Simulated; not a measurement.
# CaSnO3 (R-3): how G0W0 depends on its starting point, part 2 of 2

Aim: G0W0 for CaSnO3 (R-3) on several starting functionals, at one mesh, band count and screening cutoff.

G0W0 on several functionals, plane waves, PAW. Known limits of the many-body steps: not at the basis limit; no spin-orbit coupling.

So far. Step 2 (G0W0 on LDA): The gap on the mesh goes from 3.27 eV to 5.18 eV, a correction of +1.92 eV. Between the two edge states, bare exchange in place of the xc potential would open the gap by 9.77 eV, and correlation takes back 7.87 eV.

In doubt: masses and optical values from hybrid runs of this build are listed as unsure (steps 3, 4), which bears on the screening that GW takes from such a start.

### 3. G0W0 on HSE06

The same correction from a different start measures what one shot leaves open.

This step: G0W0 on HSE06, plane waves, PAW.

Contents of input.yaml:

```yaml
crystal:
  lattice:
    - [2.7435189152, 1.5839713842, 5.0955018022]
    - [-2.7435189152, 1.5839713842, 5.0955018022]
    - [0.0, -3.1679427685, 5.0955018022]
  atoms:
    - { symbol: Ca, position: [0.633, 0.633, 0.633] }
    - { symbol: Ca, position: [0.367, 0.367, 0.367] }
    - { symbol: Sn, position: [0.8447, 0.8447, 0.8447] }
    - { symbol: Sn, position: [0.1553, 0.1553, 0.1553] }
    - { symbol: O, position: [0.8, 0.04, 0.447] }
    - { symbol: O, position: [0.04, 0.447, 0.8] }
    - { symbol: O, position: [0.447, 0.8, 0.04] }
    - { symbol: O, position: [0.2, 0.96, 0.553] }
    - { symbol: O, position: [0.96, 0.553, 0.2] }
    - { symbol: O, position: [0.553, 0.2, 0.96] }
kpoints:
  mp_grid: { grid: [4, 4, 4] }
hamiltonian:
  xc: hse06
scf:
  occupations: { method: fixed }
gw:
  n_empty_bands: 853
  ecut_chi: 200.0
  qp_bands: [v3, c3]
  qp_kpoints: band_edges
  screening: { model: contour_deformation }
```

Command:

```sh
> dft run input.yaml --threads 3 --pin off --max-ram 64512MiB --backend cuda --events-out ev --progress --plain --runs-dir out --devices 1 --max-vram 24GiB  # rebuilt from the run's record
```

Numbers of over 12 decimals in the logs are rounded to 6 here.

What it wrote:

```text
GPUs: using 1 of 1 available (devices: 1).
[...]
davidson cushion auto → on  (no smearing: the cushion is to keep the highest requested band from converging to the state above it; pin scf.eigensolver.cushion to override)
[...]
GPU FFT provider: cuFFT
GPU libraries: cuBLAS 13.8.2, cuFFT 12.4.0, cuSOLVER 12.3.4
Crystal: 10 atoms, lattice volume = 132.860 Å³
Basis set: ecut = 420 eV, 2579 PW (Γ)
Bands: 52, of which v1, the nominal top of the filled ones, is band 42 counted from 1 (41 counted from 0)
Symmetry: 6 space group operations
[...]
k-points: 14 of 64
[...]
GPU buffer pool allocated for 91125 grid points (all kernels)
[...]
SCF iter   1: F=—  HF=-19093.727714 eV  |F-HF|=—  |Δ(HF+E_count)|=         —  Δρ=1.25e-3  dr2=1.02e-3  ethr=1.77e-3  ⟨swp⟩=2.0  Hψ=5670  notcnv=0
[...]
SCF iter   2: F=-19093.729667 eV  HF=-19093.729298 eV  |F-HF|=3.69e-4  |Δ(HF+E_count)|=   1.58e-3  Δρ=6.57e-4  dr2=2.66e-4  ethr=1.21e-6  ⟨swp⟩=4.4  Hψ=2569  notcnv=0  defer=1
SCF 1 stopped early in 2 iterations: F = -19093.729667 eV  dr2 = 2.66e-4
[...]
GPU FFT provider: cuFFT
GPU libraries: cuBLAS 13.8.2, cuFFT 12.4.0, cuSOLVER 12.3.4
[...]
GPU buffer pool allocated for 91125 grid points (all kernels)
[...]
Frozen-core exchange: fock
[...]
Internal energy: -19102.717603 eV  (E = F + TS)
E sigma→0 (E₀):  -19102.717603 eV
Fermi energy:    6.584002 eV
[...]
--- Band table (eV; the first three rows and the last of 14) ---
  k-point 0: bands = [... 38 lower, 6.2278, 6.2378, 6.2915, 6.2915, 11.6223, 15.1802, 15.4513, 15.4513, ... 1 higher]
  k-point 1: bands = [... 38 lower, 6.2380, 6.2739, 6.3730, 6.5107, 12.6948, 14.8962, 15.1314, 15.2707, ... 1 higher]
  k-point 2: bands = [... 38 lower, 6.3184, 6.3496, 6.3691, 6.3710, 14.1140, 14.7261, 15.1608, 15.2089, ... 1 higher]
  k-point 13: bands = [... 38 lower, 6.3971, 6.3971, 6.3980, 6.3980, 13.1334, 14.8588, 15.6716, 15.6716, ... 1 higher]
  guard bands above this table: 5 of the run's 52 bands. The solve was not asked for them (output.publish_guard_bands: true or output.eigenvalues: true publishes all)
[...]
0    40      6.2378   -25.9775     3.8288   -21.7093  0.7957     5.7968     5.7984  root
     0    41      6.2915   -26.0951     3.7053   -21.9157  0.7984     5.8154     5.8173  root
     0    42      6.2915   -26.0951     3.7053   -21.9157  0.7984     5.8154     5.8173  root
     0    43     11.6223   -10.5696    -3.5077   -14.5717  0.8581    12.1177    12.1166  root
     0    44     15.1802    -7.1232    -4.3361   -12.5827  0.8512    16.3131    16.3037  root
     0    45     15.4513    -7.9189    -4.5115   -13.6936  0.8473    16.7268    16.7145  root
     1    40      6.2739   -26.1329     3.8050   -21.8604  0.7974     5.8044     5.8063  root
     1    41      6.3730   -26.1769     3.7130   -22.0036  0.7978     5.9108     5.9126  root
[...]
13    42      6.3980   -26.4898     3.6969   -22.3429  0.7983     5.9464     5.9481  root
    13    43     13.1334   -12.7579    -3.7850   -17.2581  0.8453    13.8512    13.8487  root
    13    44     14.8588    -9.5171    -3.7355   -13.8222  0.8491    15.4302    15.4284  root
    13    45     15.6716    -7.9690    -4.5981   -13.9072  0.8451    17.0264    17.0117  root
[key lines of the parts left out:]
Free energy (F): -19102.717603 eV
```

Elapsed: 4.7 min, on 1 × NVIDIA H100 80GB HBM3 (shared by 3 runs) with 3 threads of AMD EPYC 7R13 (Zen 3), shared host; peak memory 4.2 GiB.

This step gave:

- bands summed: 895
- RPA ε∞ on this mesh (eigenvalues): 2.758, 3.019, 3.019
- plane waves in the screening matrix: 851
- q-points in the mesh: 64
- G0W0 gap on the mesh: 5.981 eV
- k of the valence top: 0, 0.25, 0.25
- k of the conduction bottom: 0, 0, 0
- starting gap on the mesh: 5.038 eV
- Z at the valence top: 0.7981
- Z at the conduction bottom: 0.8581
- least direct G0W0 gap on the computed points: 6.299 eV

Against the run with 4×4×4 mesh, 853 empty bands, screening to 200 eV on LDA, the gap moves by +0.80 eV, while the start moved by +1.77 eV.

### 4. G0W0 on PBE0

This step: G0W0 on PBE0, plane waves, PAW.

Edit input.yaml of step 3 so:

```diff
@@ -19,3 +19,3 @@
 hamiltonian:
-  xc: hse06
+  xc: pbe0
 scf:
```

What it wrote:

```text
GPUs: using 1 of 1 available (devices: 1).
[...]
GPU FFT provider: cuFFT
GPU libraries: cuBLAS 13.8.2, cuFFT 12.4.0, cuSOLVER 12.3.4
Crystal: 10 atoms, lattice volume = 132.860 Å³
Basis set: ecut = 420 eV, 2579 PW (Γ)
Bands: 52, of which v1, the nominal top of the filled ones, is band 42 counted from 1 (41 counted from 0)
Symmetry: 6 space group operations
[...]
k-points: 14 of 64
[...]
1    40      5.8705   -26.1382     3.6685   -22.2688  0.8075     5.6694     5.6697  root
     1    41      5.9710   -26.1890     3.5727   -22.4247  0.8078     5.7791     5.7794  root
[...]
13    42      5.9996   -26.4980     3.5616   -22.7526  0.8083     5.8154     5.8157  root
    13    43     13.4922   -12.7351    -3.7020   -16.8767  0.8532    13.9327    13.9319  root
    13    44     15.2147    -9.4890    -3.6399   -13.4354  0.8571    15.5217    15.5211  root
    13    45     16.0529    -7.2955    -4.0567   -12.0889  0.8574    16.7931    16.7897  root
[key lines of the parts left out:]
Free energy (F): -19102.264614 eV
Fermi energy:    6.183217 eV
```

Wall time 3.3 min (1 × NVIDIA H100 80GB HBM3 (shared by 3 runs) with 3 threads); peak memory 4.2 GiB.

This step gave:

| Item | Value |
| --- | --- |
| bands summed | 895 |
| RPA ε∞ on this mesh (eigenvalues) | 2.659, 2.897, 2.897 |
| plane waves in the screening matrix | 851 |
| G0W0 gap on the mesh | 6.189 eV |
| k of the valence top | 0, 0.25, 0.25 |
| k of the conduction bottom | 0, 0, 0 |
| starting gap on the mesh | 5.767 eV |
| least direct G0W0 gap on the computed points | 6.508 eV |

Against the run with 4×4×4 mesh, 853 empty bands, screening to 200 eV on HSE06, the gap moves by +0.21 eV, while the start moved by +0.73 eV.

### 5. The starts together

All on the 4×4×4 mesh with 853 empty bands and screening to 200 eV. Times are wall times on 1 × NVIDIA H100 80GB HBM3 (shared by 3 runs) with 3 threads of AMD EPYC 7R13 (Zen 3), shared host, good to a factor of about two.

| start | starting gap (eV) | shift (eV) | G0W0 gap (eV) | RPA ε∞ (harmonic mean) | Z (valence, conduction) | time |
| --- | --- | --- | --- | --- | --- | --- |
| LDA | 3.27 | +1.92 | 5.18 | 3.65 | 0.76, 0.83 | 86 s |
| HSE06 | 5.04 | +0.94 | 5.98 | 2.93 | 0.80, 0.86 | 4.7 min |
| PBE0 | 5.77 | +0.42 | 6.19 | 2.81 | 0.81, 0.87 | 3.3 min |

How the two edges are built up, in eV (the quasiparticle level is the starting level plus Σx plus Σc less Vxc):

| run | edge | start | Σx | Σc | Vxc | Z | QP |
| --- | --- | --- | --- | --- | --- | --- | --- |
| LDA | valence top | 7.34 | -26.34 | 4.24 | -21.14 | 0.76 | 6.38 |
| LDA | conduction bottom | 10.62 | -11.43 | -3.63 | -16.00 | 0.83 | 11.56 |
| HSE06 | valence top | 6.58 | -26.51 | 3.74 | -22.32 | 0.80 | 6.14 |
| HSE06 | conduction bottom | 11.62 | -10.57 | -3.51 | -14.57 | 0.86 | 12.12 |
| PBE0 | valence top | 6.18 | -26.51 | 3.61 | -22.73 | 0.81 | 6.00 |
| PBE0 | conduction bottom | 11.95 | -10.55 | -3.43 | -14.22 | 0.87 | 12.19 |

For a hybrid start, Vxc holds its share of exact exchange.

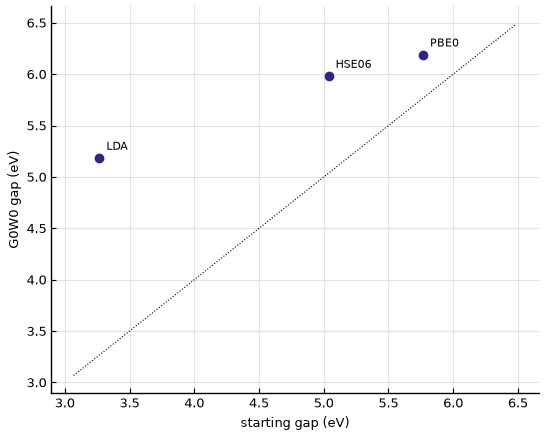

G0W0 gap against starting gap; on the dotted line the correction would vanish.

### 6. Results

| Quantity | Value |
| --- | --- |
| G0W0@LDA | 5.18 eV (start 3.27 eV) |
| G0W0@HSE06 | 5.98 eV (start 5.04 eV) |
| G0W0@PBE0 | 6.19 eV (start 5.77 eV) |
| known limits | not at the basis limit; no spin-orbit coupling |

The starting gaps span 2.50 eV and the G0W0 gaps 1.00 eV. Between LDA and PBE0, 1.00 eV of the 2.50 eV survives, 40 %. PBE0 screens less than LDA (ε∞ 2.81 against 3.65). Of the 1.00 eV by which its G0W0 gap is higher, the correlation part gives +0.82 eV, and exchange with the one-particle terms, which follow the orbitals, +0.18 eV. The smallest correction, +0.42 eV, is on PBE0, the start nearest to reproducing itself. Bands and cutoff are finite, so the gap is not at the basis limit. The miss can reach some tenths of an eV and take either sign; the mesh is an error of its own. The many-body steps are scalar-relativistic: spin-orbit coupling is not in them.

[Paths, hosts, dates, memory and timing lines, banners, echoed tables and standing remarks are left out of the program output.]

[Logs are printed without paths, hosts, clocks, repeated set-up lines and the standing remarks that a program may print on its own settings, such as how far it seeks lower states.]

[Runs of the session that timed out or met a known fault of the program may be left out.]

[Cells called generated may have been cut or substituted from an entry of the Crystallography Open Database or the Materials Project.]

[Hosts, paths, dates, database ids (printed as entryN), source tags and the programs' standing remarks are cut or masked in the printed files.]
